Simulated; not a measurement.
Geometry relaxation of C$_{2}$H$_{2}$SSi (part 1 of 2)

The run: geometry relaxation of C$_{2}$H$_{2}$SSi. Method and program: RKS PBE-D4/def2-SVP.

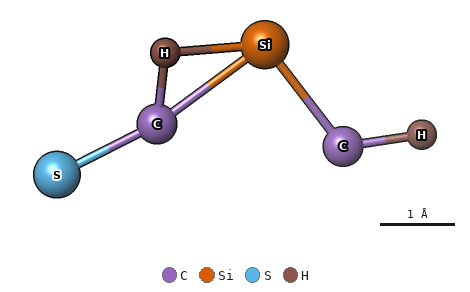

*The starting structure (ball-and-stick view, seen at a tilt).*

Bond lengths as drawn: C–H 1.06 to 1.09 Å, C–S 1.53 Å, C–Si 1.77 to 1.83 Å and H–Si 1.42 Å.

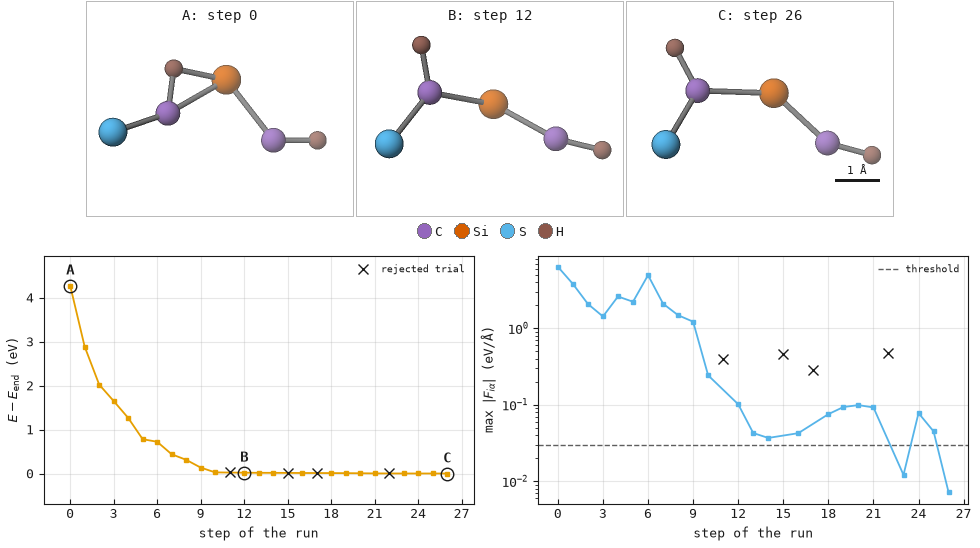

*Frames of the relaxation (ball-and-stick view, seen at a tilt) above the curves, on which the letters mark them (the first geometry is step 0 here and step 1 in the log).*

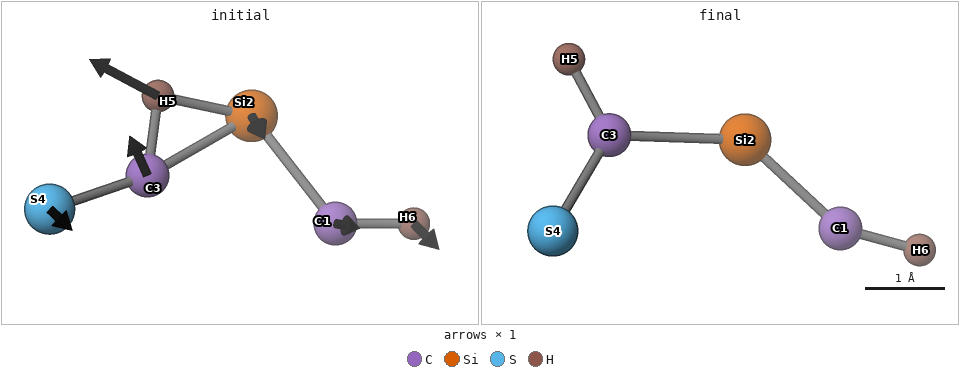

*Before (left) and after (right) the relaxation, at one scale (ball-and-stick view, seen at a tilt). The black arrows give the displacements, at true length.*

The atom that moves furthest after the best rigid fit is H5 (1.00 Å). Largest moves by element: H 1.00 Å, C 0.57 Å, S 0.41 Å, Si 0.40 Å. Among the contacts that change: Si2–H5 1.420 → 2.546 Å, C1–Si2 1.772 → 1.665 Å, C3–S4 1.531 → 1.631 Å, Si2–C3 1.827 → 1.890 Å. Bonds break: Si2–H5 (1.42 → 2.55 Å). Among the angles that change: Si2–C3–H5 50.8° → 113.6°, Si2–C3–S4 170.4° → 125.2°, C1–Si2–C3 91.1° → 134.7°. After 26 geometry steps the energy has fallen by 4.275 eV. Largest force component: 6.4 eV/Å at the start, 0.0072 eV/Å at the end. The line search rejected the trial steps at points 11, 15, 17, 22 (counted from 0) and went back. (Atoms are counted from 1 in the order of the input.)

The input and output of the run follow.

Input file:
```yaml
crystal:
  periodic: [false, false, false]
  atoms:
    - {symbol: C, position_ang: [-0.509539, 0.987960, -0.194614]}
    - {symbol: Si, position_ang: [-0.749575, -0.227603, 1.072647]}
    - {symbol: C, position_ang: [0.565754, -1.278628, 0.362994]}
    - {symbol: S, position_ang: [1.614384, -2.319761, -0.038610]}
    - {symbol: H, position_ang: [0.165162, -1.278813, 1.344384]}
    - {symbol: H, position_ang: [-1.124449, 1.886386, -0.192077]}
basis:
  gaussian: {orbitals: def2-SVP}
hamiltonian: {xc: pbe, dispersion: d4}
relax: {f_tol: 0.03, max_steps: 250}
```

Launched with:
```bash
dft run in.yaml --threads 2 --pin off --events-out ev --progress --plain --max-ram 4352MiB
```

The program's output:
```
Functional definition: PBE
  name "PBE"
  cite "Perdew, Burke & Ernzerhof, Phys. Rev. Lett. 77, 3865 (1996) doi:10.1103/PhysRevLett.77.3865"
  parent pbe
  parameter kappa = 0.804
  parameter beta = 0.06672455060314922
  exchange = pbe_x(kappa = kappa, mu = beta*pi^2/3)
  correlation = pbe_c(beta = beta)
833 factors; their error is unknown
mean field evaluation 1: about -20756.1344 eV, gradient 1.0e2 eV
mean field evaluation 2: about -20494.7756 eV, gradient 2.4e2 eV
mean field evaluation 4: about -20762.4588 eV, gradient 8.2e1 eV
mean field evaluation 8: about -20784.4235 eV, gradient 4.2e1 eV
mean field evaluation 16: about -20791.7110 eV, gradient 2.5e-3 eV
mean field evaluation 32: about -20791.3427 eV, gradient 7.0e-1 eV
mean field -20791.71103053 eV, -764.0812872439 hartree, gradient 1.0e-5 eV, S^2 0.000000; 3 other end points of the search recorded, 0 dependent functions left out
the calculation of the forces begins
reference -20791.71105570 eV, -764.0812881691 hartree; 22, 22 occupied and 52, 52 virtual orbitals, 833 factors
relax step   1: F+E_penalty+E_count = -20791.87327641 eV  Δ(F+E_penalty+E_count) = +0.000e0 eV  max|allowed force component| = 6.359e0 eV/Å  Δτ_max = 0.0000 Å  (200 SCF iters, accepted)
these checks for a lower state are left out or cut short: starts, cluster_reference, orbital_swaps, neighbouring_geometries, increment
833 factors; their error is unknown
mean field -20793.10506275 eV, -764.1325169833 hartree, gradient 2.5e-5 eV, S^2 0.000000; 0 other end points of the search recorded, 0 dependent functions left out
[... from here on the field's lines of each further geometry are left out, up to the last ...]
relax step   2: F+E_penalty+E_count = -20793.26208454 eV  Δ(F+E_penalty+E_count) = -1.389e0 eV  max|allowed force component| = 3.792e0 eV/Å  Δτ_max = 0.1948 Å  (40 SCF iters, accepted)
relax step   3: F+E_penalty+E_count = -20794.12486130 eV  Δ(F+E_penalty+E_count) = -8.628e-1 eV  max|allowed force component| = 2.076e0 eV/Å  Δτ_max = 0.1948 Å  (40 SCF iters, accepted)
relax step   4: F+E_penalty+E_count = -20794.49899016 eV  Δ(F+E_penalty+E_count) = -3.741e-1 eV  max|allowed force component| = 1.425e0 eV/Å  Δτ_max = 0.1993 Å  (40 SCF iters, accepted)
relax step   5: F+E_penalty+E_count = -20794.88301625 eV  Δ(F+E_penalty+E_count) = -3.840e-1 eV  max|allowed force component| = 2.599e0 eV/Å  Δτ_max = 0.1995 Å  (42 SCF iters, accepted)
relax step   6: F+E_penalty+E_count = -20795.36723372 eV  Δ(F+E_penalty+E_count) = -4.842e-1 eV  max|allowed force component| = 2.220e0 eV/Å  Δτ_max = 0.1951 Å  (37 SCF iters, accepted)
relax step   7: F+E_penalty+E_count = -20795.42602287 eV  Δ(F+E_penalty+E_count) = -5.879e-2 eV  max|allowed force component| = 4.940e0 eV/Å  Δτ_max = 0.1947 Å  (38 SCF iters, accepted)
relax step   8: F+E_penalty+E_count = -20795.71023546 eV  Δ(F+E_penalty+E_count) = -2.842e-1 eV  max|allowed force component| = 2.094e0 eV/Å  Δτ_max = 0.1996 Å  (36 SCF iters, accepted)
relax step   9: F+E_penalty+E_count = -20795.83644632 eV  Δ(F+E_penalty+E_count) = -1.262e-1 eV  max|allowed force component| = 1.480e0 eV/Å  Δτ_max = 0.1997 Å  (37 SCF iters, accepted)
relax step  10: F+E_penalty+E_count = -20796.01278434 eV  Δ(F+E_penalty+E_count) = -1.763e-1 eV  max|allowed force component| = 1.217e0 eV/Å  Δτ_max = 0.1575 Å  (37 SCF iters, accepted)
relax step  11: F+E_penalty+E_count = -20796.12222766 eV  Δ(F+E_penalty+E_count) = -1.094e-1 eV  max|allowed force component| = 2.421e-1 eV/Å  Δτ_max = 0.1997 Å  (37 SCF iters, accepted)
relax step  12: F+E_penalty+E_count = -20796.12186776 eV  Δ(F+E_penalty+E_count) = +3.599e-4 eV  max|allowed force component| = 3.954e-1 eV/Å  Δτ_max = 0.0857 Å  (33 SCF iters, rejected (line search))
relax step  13: F+E_penalty+E_count = -20796.12951616 eV  Δ(F+E_penalty+E_count) = -7.288e-3 eV  max|allowed force component| = 1.014e-1 eV/Å  Δτ_max = 0.0428 Å  (32 SCF iters, accepted)
relax step  14: F+E_penalty+E_count = -20796.13188124 eV  Δ(F+E_penalty+E_count) = -2.365e-3 eV  max|allowed force component| = 4.266e-2 eV/Å  Δτ_max = 0.0567 Å  (31 SCF iters, accepted)
relax step  15: F+E_penalty+E_count = -20796.13263901 eV  Δ(F+E_penalty+E_count) = -7.578e-4 eV  max|allowed force component| = 3.680e-2 eV/Å  Δτ_max = 0.0267 Å  (32 SCF iters, accepted)
relax step  16: F+E_penalty+E_count = -20796.12974065 eV  Δ(F+E_penalty+E_count) = +2.898e-3 eV  max|allowed force component| = 4.661e-1 eV/Å  Δτ_max = 0.1965 Å  (37 SCF iters, rejected (line search))
relax step  17: F+E_penalty+E_count = -20796.13595548 eV  Δ(F+E_penalty+E_count) = -3.316e-3 eV  max|allowed force component| = 4.248e-2 eV/Å  Δτ_max = 0.0809 Å  (31 SCF iters, accepted)
relax step  18: F+E_penalty+E_count = -20796.13430810 eV  Δ(F+E_penalty+E_count) = +1.647e-3 eV  max|allowed force component| = 2.859e-1 eV/Å  Δτ_max = 0.0997 Å  (31 SCF iters, rejected (line search))
relax step  19: F+E_penalty+E_count = -20796.13801855 eV  Δ(F+E_penalty+E_count) = -2.063e-3 eV  max|allowed force component| = 7.530e-2 eV/Å  Δτ_max = 0.0498 Å  (31 SCF iters, accepted)
relax step  20: F+E_penalty+E_count = -20796.13977906 eV  Δ(F+E_penalty+E_count) = -1.761e-3 eV  max|allowed force component| = 9.333e-2 eV/Å  Δτ_max = 0.0487 Å  (32 SCF iters, accepted)
relax step  21: F+E_penalty+E_count = -20796.14240448 eV  Δ(F+E_penalty+E_count) = -2.625e-3 eV  max|allowed force component| = 9.882e-2 eV/Å  Δτ_max = 0.0750 Å  (33 SCF iters, accepted)
relax step  22: F+E_penalty+E_count = -20796.14548447 eV  Δ(F+E_penalty+E_count) = -3.080e-3 eV  max|allowed force component| = 9.217e-2 eV/Å  Δτ_max = 0.1125 Å  (32 SCF iters, accepted)
relax step  23: F+E_penalty+E_count = -20796.14113793 eV  Δ(F+E_penalty+E_count) = +4.347e-3 eV  max|allowed force component| = 4.782e-1 eV/Å  Δτ_max = 0.1646 Å  (37 SCF iters, rejected (line search))
relax step  24: F+E_penalty+E_count = -20796.14722843 eV  Δ(F+E_penalty+E_count) = -1.744e-3 eV  max|allowed force component| = 1.210e-2 eV/Å  Δτ_max = 0.0822 Å  (32 SCF iters, accepted)
relax step  25: F+E_penalty+E_count = -20796.14735448 eV  Δ(F+E_penalty+E_count) = -1.261e-4 eV  max|allowed force component| = 7.780e-2 eV/Å  Δτ_max = 0.0825 Å  (32 SCF iters, accepted)
relax step  26: F+E_penalty+E_count = -20796.14754151 eV  Δ(F+E_penalty+E_count) = -1.870e-4 eV  max|allowed force component| = 4.489e-2 eV/Å  Δτ_max = 0.0210 Å  (32 SCF iters, accepted)
the calculation of the forces begins
reference -20795.98811039 eV, -764.2384670297 hartree; 22, 22 occupied and 52, 52 virtual orbitals, 833 factors
relax step  27: F+E_penalty+E_count = -20796.14783156 eV  Δ(F+E_penalty+E_count) = -2.900e-4 eV  max|allowed force component| = 7.164e-3 eV/Å  Δτ_max = 0.0180 Å  (32 SCF iters, accepted)
833 factors; their error is unknown
mean field evaluation 256: about -20795.9723 eV, gradient 4.2e0 eV
mean field -20795.98808205 eV, -764.2384659884 hartree, gradient 1.5e-5 eV, S^2 0.000000; 2 other end points of the search recorded, 0 dependent functions left out
the calculation of the forces begins
reference -20795.98811039 eV, -764.2384670297 hartree; 22, 22 occupied and 52, 52 virtual orbitals, 833 factors
Total energy: -20796.14785989 eV, -764.2443377157 hartree
Atom 0 at    -0.777042     1.234792    -0.294381 Å, force     0.001959    -0.001972    -0.001254 eV/Å
Atom 1 at    -0.561268    -0.001809     0.800024 Å, force     0.000948     0.001898     0.000446 eV/Å
Atom 2 at     0.553004    -1.526341     0.881528 Å, force     0.005786    -0.003523    -0.007164 eV/Å
Atom 3 at     1.605937    -1.985591    -0.276738 Å, force    -0.004371     0.001902     0.005829 eV/Å
Atom 4 at     0.433360    -2.115021     1.814736 Å, force    -0.001915     0.000998     0.000600 eV/Å
Atom 5 at    -1.292254     2.163511    -0.570445 Å, force    -0.002407     0.000697     0.001543 eV/Å
Dipole moment:    -0.106367    -0.103632     0.295463 e Å
```

Trajectory as extended XYZ (Å, eV, eV/Å), 27 frames, from step=1 to step=27:
```
6
Properties=species:S:1:pos:R:3:forces:R:3 step=1 energy=-20791.87328
C    -0.5095    0.9880   -0.1946    0.4342   0.8733  -1.7613
Si   -0.7496   -0.2276    1.0726   -1.9893   2.0938  -1.0388
C     0.5658   -1.2786    0.3630   -0.1852   1.0850  -3.7183
S     1.6144   -2.3198   -0.0386    2.2104  -2.1482  -0.7035
H     0.1652   -1.2788    1.3444    0.5192  -2.9556   6.3594
H    -1.1244    1.8864   -0.1921   -0.9894   1.0516   0.8626
6
Properties=species:S:1:pos:R:3:forces:R:3 step=2 energy=-20793.26208
C    -0.5831    1.0859   -0.3145   -0.9109   0.7782  -0.0293
Si   -0.7420   -0.2165    0.9288    0.1050   0.6844  -2.1299
C     0.5854   -1.3799    0.3442   -1.4035   1.2607  -1.7393
S     1.6768   -2.4454    0.0166    1.2346  -1.2067  -0.1323
H     0.2232   -1.2846    1.4408    0.7030  -1.4221   3.7920
H    -1.1987    2.0100   -0.0612    0.2719  -0.0946   0.2388
6
Properties=species:S:1:pos:R:3:forces:R:3 step=3 energy=-20794.12486
C    -0.7132    1.1713   -0.4222   -1.1852   0.4652   1.5158
Si   -0.7568   -0.2450    0.7367    1.3078  -0.2124  -2.0760
C     0.5666   -1.4782    0.3194   -1.2452   0.9197   0.2673
S     1.7401   -2.5309    0.0686    0.0993  -0.1446   0.0057
H     0.3155   -1.2753    1.5816    0.2927  -0.1727   0.8488
H    -1.1903    2.1277    0.0707    0.7306  -0.8552  -0.5616
6
Properties=species:S:1:pos:R:3:forces:R:3 step=4 energy=-20794.49899
C    -0.8187    1.2385   -0.3935   -0.6110  -0.2237   1.1548
Si   -0.7006   -0.2932    0.5516    0.5021   0.5901  -1.4246
C     0.5733   -1.5405    0.3034   -0.5828   0.7772   0.8943
S     1.7409   -2.6208    0.1517    0.0865  -0.2247  -0.2356
H     0.3698   -1.1974    1.5949    0.1218  -0.1607  -0.0028
H    -1.2029    2.1830    0.1465    0.4835  -0.7582  -0.3862
6
Properties=species:S:1:pos:R:3:forces:R:3 step=5 energy=-20794.88302
C    -0.9440    1.2348   -0.4066    0.0188   0.3000   0.4608
Si   -0.7044   -0.2837    0.3524   -0.2657   0.1120  -0.8025
C     0.5851   -1.4864    0.3947    0.1535  -0.2988   2.5995
S     1.7141   -2.6250    0.1416   -0.1784   0.1606  -0.4539
H     0.4202   -1.2237    1.6662    0.3966  -0.2989  -1.5072
H    -1.1092    2.1535    0.2064   -0.1247   0.0250  -0.2967
```

Cost: the run behind this (6 atoms in its input) took 32 s (wall time) on 2 threads of Arm Neoverse V1. The host was shared with other jobs. The program was a development build.
